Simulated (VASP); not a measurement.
# Electronic density of states of YSi

YSi (space group Cmcm, No. 63), a = 4.260 Å, b = 10.523 Å and c = 3.852 Å. Computed with r²SCAN+rVV10 in VASP (8 × 8 × 9 k-points). The cell was relaxed with r²SCAN+rVV10. Zero is the Fermi level.

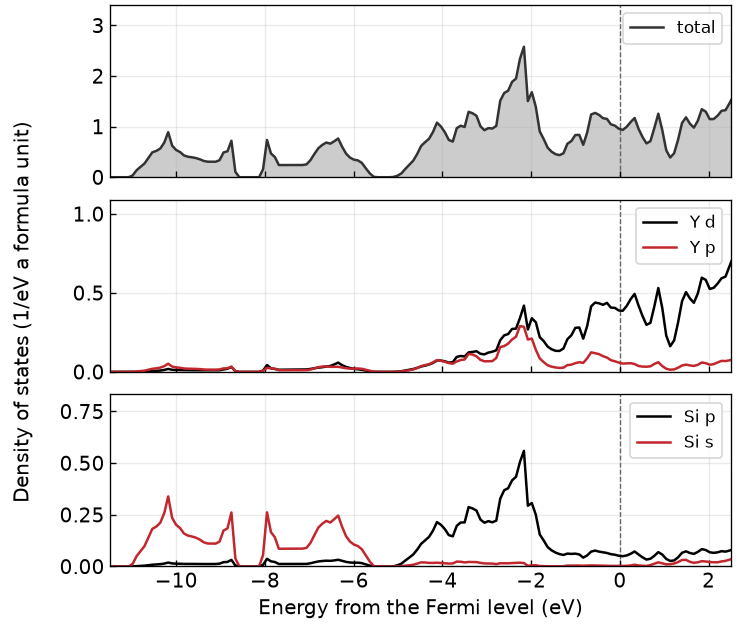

At the Fermi level there are 0.94 states per eV and formula unit. Free of electron–phonon enhancement, the electronic heat capacity that goes with it has γ = 2.2 mJ/(mol K²). The filled states reach without a break from zero down to about −5.0 eV and hold 5 electrons a formula unit. Below them, between −8.0 and −5.6 eV, lie states for 1 electron: mainly Si s (about 35 %). The next group, from −11.0 to −8.7 eV, holds 1 electron: mainly Si s (about 35 %). The run's other 8 electrons a formula unit lie deeper. Shares are parts of the total, and like the curves by orbital they count only what lies inside spheres round the atoms.

The run (VASP, SCF and DOS, r2SCAN+rVV10, YSi, 4 atoms, k-mesh 8×8×9, cutoff 400 eV) took 6.5 min on 4 MPI ranks of AMD EPYC 7R43 (Zen 3), shared host.
